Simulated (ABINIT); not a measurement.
# How the atoms sit in ScTe

ScTe, hexagonal, space group P6₃/mmc (No. 194); a = 4.019 Å and c = 6.836 Å. Cell and atoms were relaxed with LDA in ABINIT.

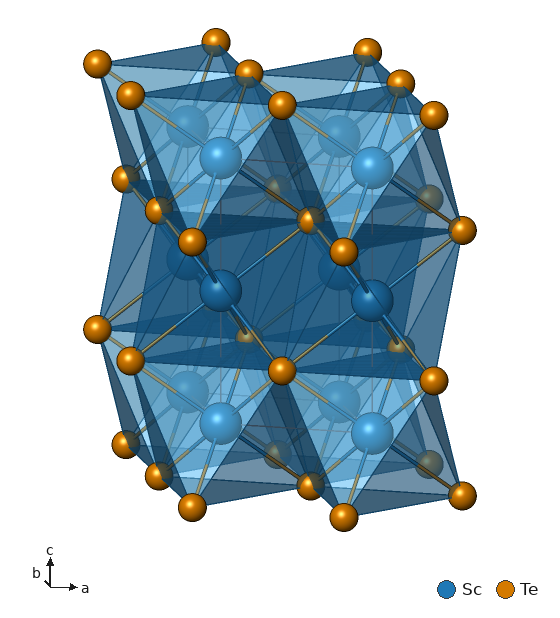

The Sc atoms sit inside the shaded polyhedra. The frame is the conventional cell. Atoms beyond the cell are drawn where they complete the neighbours of those inside.

Each Sc has six Te neighbours, 2.88 Å away, at the corners of an octahedron. The ScTe₆ octahedra share faces, edges and corners with one another. Each Te is bound to six Sc. Taken together, the bonds run through the whole crystal in three dimensions.

With 2 formula units in a cell of 95.6 Å³ the density is 5.99 g/cm³. The run says nothing on whether this crystal structure is the stable one.

Measured cost: 5.8 min on 4 MPI ranks of Intel Xeon Platinum 8259CL at 2.50GHz (Skylake/Cascade Lake), shared host (ABINIT, relax cell and atoms, LDA, ScTe, 4 atoms, k-mesh 9×9×4, cutoff 544.2 eV).
